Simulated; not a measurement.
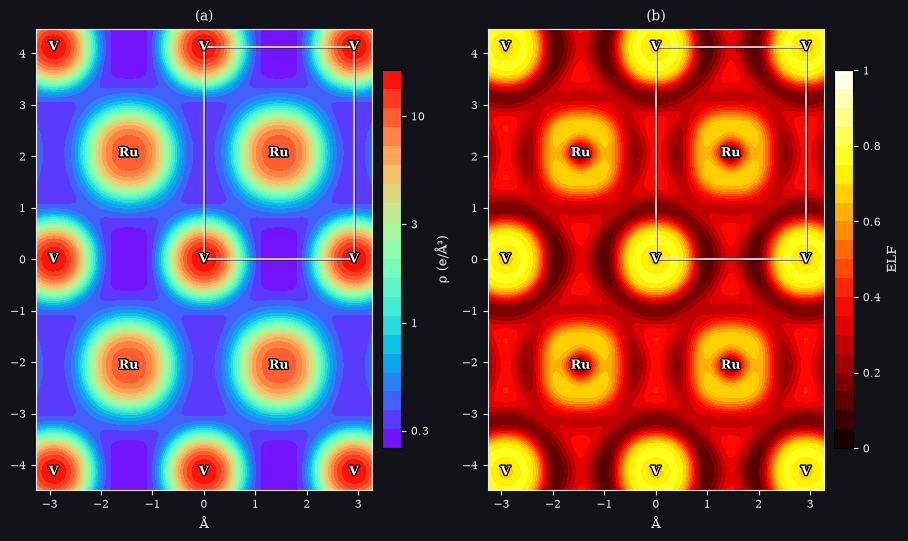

VRu. (a) valence pseudo-density; (b) electron localisation function on the (011) plane of the conventional cell.

Space group Pm-3m; computed pressure about 10 GPa in this cell; computed without spin polarisation.

Theory: DFT LDA, scalar-relativistic, plane waves, PAW.

In a PAW calculation such maps are meaningful between the atoms, not at the nuclei.

The calculation's input:

```
crystal:
  lattice:
    - [2.9413459093, 0.0, 0.0]
    - [0.0, 2.9413459093, 0.0]
    - [0.0, 0.0, 2.9413459093]
  atoms:
    - { symbol: V, position: [0.5, 0.5, 0.5] }
    - { symbol: Ru, position: [0.0, 0.0, 0.0] }
basis:
  ecutwfc: 420
kpoints:
  mp_grid: { grid: [14, 14, 14] }
hamiltonian:
  xc: lda
scf:
  occupations: { method: fermi_dirac, width: 0.15 }
output:
  forces: true
  stress: true
  eigenvalues: true
  write_density: true
  write_potential: true
  elf: true
  volumetric_format: npy
relax:
  adjacent_minimum: "off"
  f_tol: 0.001
  max_steps: 60
  cell: { stress_tol: 0.02, p_target: 10.0 }
```

Command:

```sh
dft run input.yaml --threads 1 --pin off --max-ram 3072MiB --backend cpu --events-out ev --progress --plain --runs-dir out
```

Below, planes, directions and counts refer to the conventional cell (a = 2.92 Å, b = 2.92 Å, c = 2.92 Å, α = 90.00°, β = 90.00°, γ = 90.00°).

The fields are those of the run's last geometry, not of the input's.

### Describe what can be read from this map.

The section cuts through V and Ru sites.
V–Ru (2.53 Å): ρ is about 0.43 e/Å³ halfway; the ELF is about 0.30 at the midpoint; no localised pair shows between them.
Between the atoms the lowest density in this plane is 0.25 e/Å³.
The features right at V and Ru lie inside the PAW spheres, where the map follows smoothed inner orbitals and isn't to be read closely.

### Does the calculation give a band gap?

It is gapless in this calculation (a metal or semimetal).

Timing: the LDA cell relaxation behind this (2 atoms in its input) needed 19 s of wall time on one thread of Arm Neoverse V1, with a peak memory of 0.35 GiB. The host was shared with other jobs. The program was a development build.
